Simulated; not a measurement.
# Relaxation around Zn on the K site in KI

Zn on the K site in KI, a crystal with space group Fm3̄m: charge state +1, in a supercell of 54 atoms. The atoms were relaxed with PBEsol.

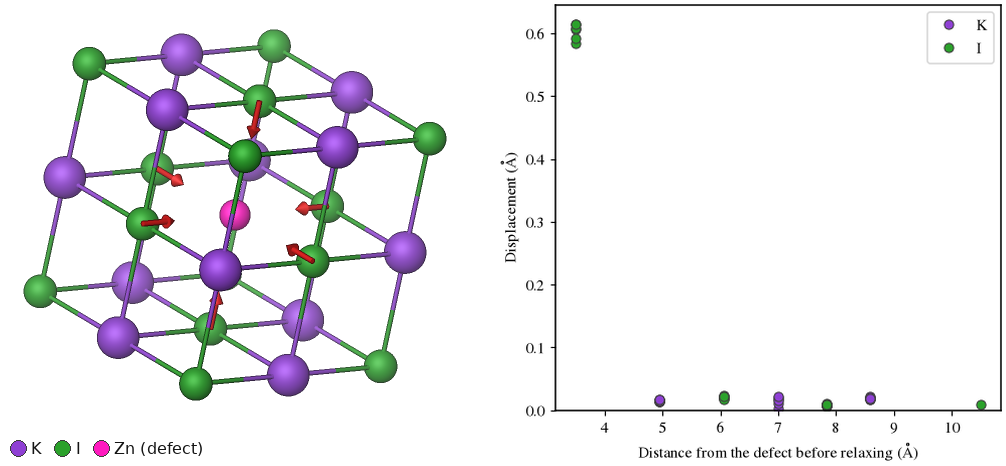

Left: the surroundings of the defect before relaxing, with arrows 2 times as long as the displacements. Right: how far each other atom moves.

The nearest neighbours of the Zn atom are six I. Their distance from it shrinks from 3.50 to 2.90 Å on average. The largest displacement of another atom is 0.62 Å; beyond 7.4 Å, half the shortest distance between a defect and its periodic image, no atom moves by more than 0.03 Å.

Run time: 4.1 min on 4 threads of Arm Neoverse V2, shared host (relaxation of atoms, PBEsol, K26ZnI27, 54 atoms, charge +1, k-mesh 1×1×1, cutoff 420 eV).
